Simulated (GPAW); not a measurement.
Consider HfBrN (Pmmn).

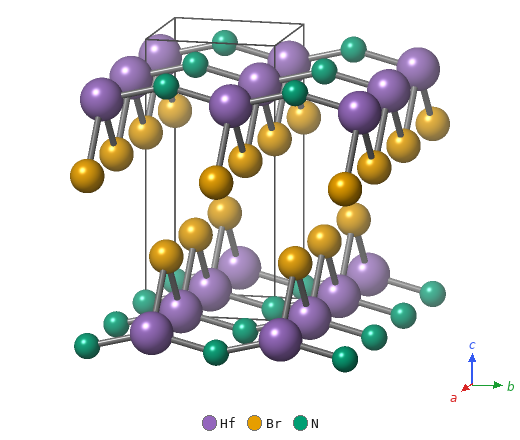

The structure (hafnium purple, bromine orange, nitrogen teal). 3×2×1 cells are drawn. Some periodic images of atoms are drawn too.

```xyz
6
Lattice="3.5609 0.0000 0.0000 0.0000 4.1165 0.0000 0.0000 0.0000 8.6440" Properties=species:S:1:pos:R:3 pbc="T T T"
Hf    1.7805    0.0000    7.7796
Hf    0.0000    2.0583    0.8644
Br    0.0000    0.0000    5.7111
Br    1.7805    2.0583    2.9329
N     0.0000    0.0000    0.3544
N     1.7805    2.0583    8.2896
```

Absorber: atom 3, with 2 Hf at 2.73 Å (bent, 81°, site symmetry mm2). Method: GPAW, LDA, full core hole (charged cell), 12-atom cell with 5.4 Å between holes, 3×3×3 k points, dipole transitions, Gaussian full width 2.52 eV up to 4 eV, rising linearly to 3.5 eV at 25 eV, without spin-orbit coupling.

Q: Where do the maxima of the Br K edge fall?

Main maxima up to 30 eV above the zero (height): 7.6 eV (1.61), 20.4 eV (1.33) and 26.8 eV (1.47). A K edge sees empty p states on the absorber. 

The Br K spectrum (energy from the lowest empty level; intensity scaled to a mean of 1 over the first 20 eV; polarised curves are means over the symmetry-equivalent atoms):

```csv
E (eV),isotropic,ε ∥ x,ε ∥ y,ε ∥ z
-2.0,0.02,0.03,0.01,0.01
-0.5,0.26,0.40,0.23,0.15
1.0,0.84,1.08,0.77,0.65
2.5,0.96,0.96,0.69,1.23
4.0,1.02,0.94,0.62,1.50
5.5,1.24,1.23,0.95,1.53
7.0,1.55,1.73,1.18,1.75
8.5,1.44,1.74,1.16,1.40
10.0,0.81,0.89,0.80,0.75
11.5,0.61,0.56,0.64,0.62
13.0,0.74,0.69,0.85,0.67
14.5,0.85,0.77,1.09,0.68
16.0,0.87,0.71,1.19,0.70
17.5,0.96,0.79,1.29,0.79
19.0,1.17,1.13,1.34,1.05
20.5,1.33,1.37,1.31,1.30
22.0,1.13,1.17,1.04,1.17
23.5,0.95,0.92,0.87,1.05
25.0,1.19,1.16,1.13,1.28
26.5,1.46,1.54,1.39,1.46
28.0,1.32,1.42,1.15,1.38
29.5,1.03,1.02,0.88,1.20
31.0,0.92,0.83,0.90,1.01
```

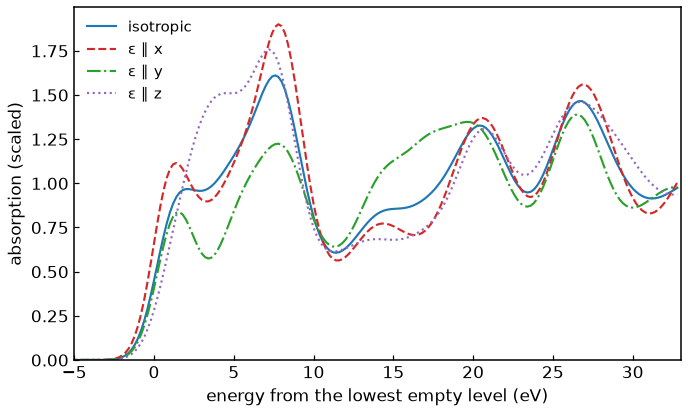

The Br K edge.

The script folds with a Gaussian, whereas the core hole's own line is a Lorentzian, so the onset is too steep and the first peak too high. The holes are only 5.4 Å apart, so the shape is probably not converged with cell size; no larger cell was run here. The mesh is coarse (0.41 Å⁻¹ between points), so small maxima may be mesh ripples. Lifetime broadening is put in by hand, and intensities beyond about 20 eV depend on it and on the partial waves. The structure is a published determination, not relaxed.

Measured cost of the runs behind these results (GPAW, LDA, HfBrN, cutoff 500 eV), all on 2 MPI ranks of Arm Neoverse V2, shared host:

| run | atoms | k-mesh | spectrum's k-mesh | empty bands | core hole | wall time |
| --- | --- | --- | --- | --- | --- | --- |
| SCF | 6 | 7×6×3 | – | – | – | 29 s |
| core-level spectrum | 12 | 3×3×3 | 3×3×3 | 173 | FCH | 6 min |

[Banner, clock and machine lines of the logs are left out without a mark of their own.]

[Logs are printed without paths, hosts, clocks, repeated set-up lines and the standing remarks that a program may print on its own settings, such as how far it seeks lower states.]

[Hosts, paths, dates, database ids (printed as entryN), source tags and the programs' standing remarks are cut or masked in the printed files.]

[Lists of maxima count a maximum above −3 eV only where it reaches 4 % of the highest in the window and stands out from its surroundings by 2 % of it (1.5 % where it reaches 55 %); shoulders and weaker maxima are passed over, and of the rest the first, up to two pre-edge ones and the few strongest are named.]
